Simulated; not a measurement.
## Electronic structure of LaBe$_{13}$ in real space

```
La Be
1.0
     0.00000    5.11438    5.11438
     5.11438    0.00000    5.11438
     5.11438    5.11438    0.00000
La Be
2 26
Cartesian
  2.5572 2.5572 2.5572
  7.6716 7.6716 7.6716
  5.1144 5.1144 5.1144
  0.0000 0.0000 0.0000
  3.9723 5.1144 6.9052
  6.2565 5.1144 3.3236
  6.2565 5.1144 6.9052
  3.9723 5.1144 3.3236
  8.4380 5.1144 6.2565
  1.7908 5.1144 3.9723
  1.7908 5.1144 6.2565
  8.4380 5.1144 3.9723
  6.9052 3.9723 5.1144
  3.3236 6.2565 5.1144
  6.9052 6.2565 5.1144
  3.3236 3.9723 5.1144
  6.2565 8.4380 5.1144
  3.9723 1.7908 5.1144
  6.2565 1.7908 5.1144
  3.9723 8.4380 5.1144
  5.1144 6.9052 3.9723
  5.1144 3.3236 6.2565
  5.1144 6.9052 6.2565
  5.1144 3.3236 3.9723
  5.1144 6.2565 8.4380
  5.1144 3.9723 1.7908
  5.1144 6.2565 1.7908
  5.1144 3.9723 8.4380
```

Space group Fm-3c; a structure from a database of computed crystals, not necessarily the ambient phase.

Theory: DFT LDA, scalar-relativistic, plane waves, PAW.

Core electrons are frozen (PAW), and the valence fields are smoothed inside the atomic spheres.

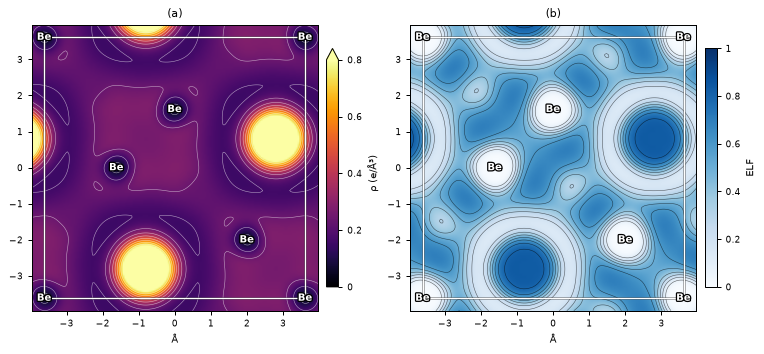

Figure 1. (a) valence pseudo-density; (b) electron localisation function on the (110) plane of the calculation cell.

What do the fields say about this system?

- Atoms in the plane: Be.
- Atoms just off the plane (La, 0.8 Å away and Be, 0.6 Å away) can leave unmarked features too.
- Be–Be (2.28 Å): ρ is about 0.26 e/Å³ halfway; the ELF reaches about 0.50 near the midpoint.
- Between the atoms the lowest density in this plane is 0.15 e/Å³.

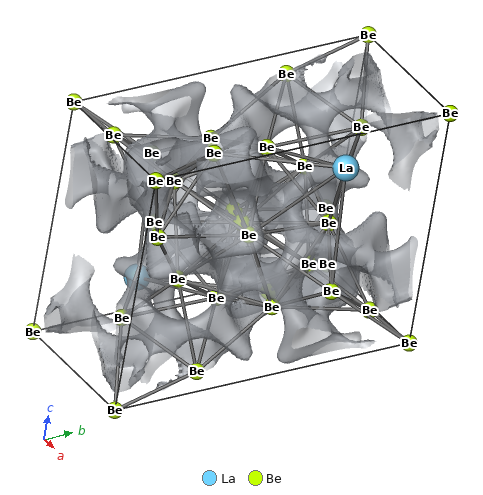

Figure 2. Isosurface of the ELF at 0.65 (grey), seen slightly off an axis. Core shells and regions of very low density are left out. Sticks mark near contacts.

Where are the electrons localised?

The surface consists of one network that runs through the whole crystal, counted in one cell of 28 atoms. Regions shared between cells count once. Along the contacts the grid gives the following. Be–Be (2.12 Å): the ELF peaks at about 0.60 between the atoms. La–Be (3.02 Å): the ELF is about 0.15 at the midpoint (no localised pair shows between them).

Does the calculation give a band gap?

It is gapless in this calculation (a metal or semimetal).

Run time: the LDA single point behind this (28 atoms in its input) took 17 s (wall time) on 8 threads of Intel Xeon Platinum 8375C (Ice Lake), with a peak memory of 2.1 GiB. The command was `dft run input.yaml --threads 8 --pin off --max-ram 22528MiB --backend cpu --events-out ev --progress --plain --runs-dir out`. The host was shared, so the time is rough. The program was a development build.
